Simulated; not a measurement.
# Th vacancy in ThCl₄: how the atoms around it move

A Th vacancy in ThCl₄, a crystal with space group I4₁/amd: charge state −2, in a supercell of 39 atoms whose total spin moment was set to 2 μB. The atoms were relaxed with PBEsol.

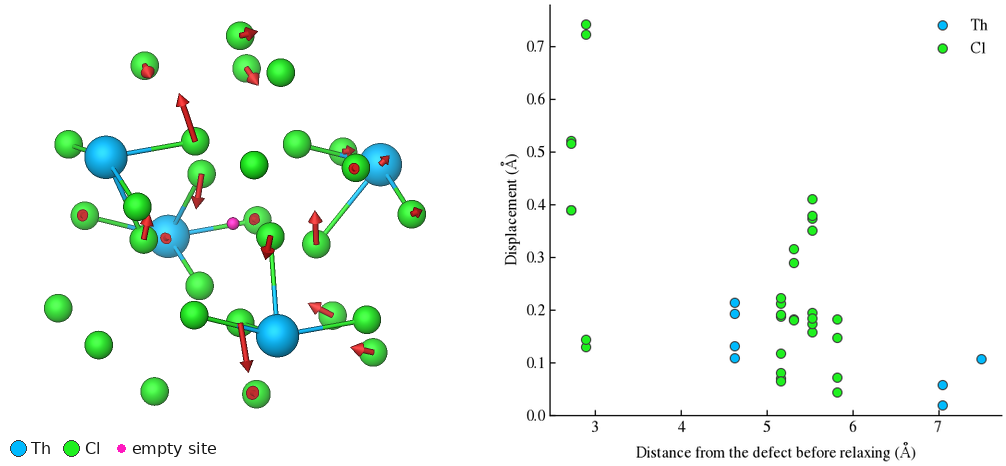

Left: the surroundings of the defect before relaxing, with arrows 2 times as long as the displacements. Right: how far each atom moves.

The nearest neighbours of the empty site are eight Cl. Some of them move toward it and others away: Cl from 2.71–2.89 Å to 2.55–3.61 Å. The largest displacement is 0.74 Å; beyond 5.6 Å, half the shortest distance between a defect and its periodic image, no atom moves by more than 0.19 Å.

Cost of the run (relaxation of atoms, PBEsol, spin-polarised, Th7Cl32, 39 atoms, charge -2, k-mesh 1×1×1, cutoff 420 eV): 8 min of wall time on 4 threads of Arm Neoverse V1, shared host.
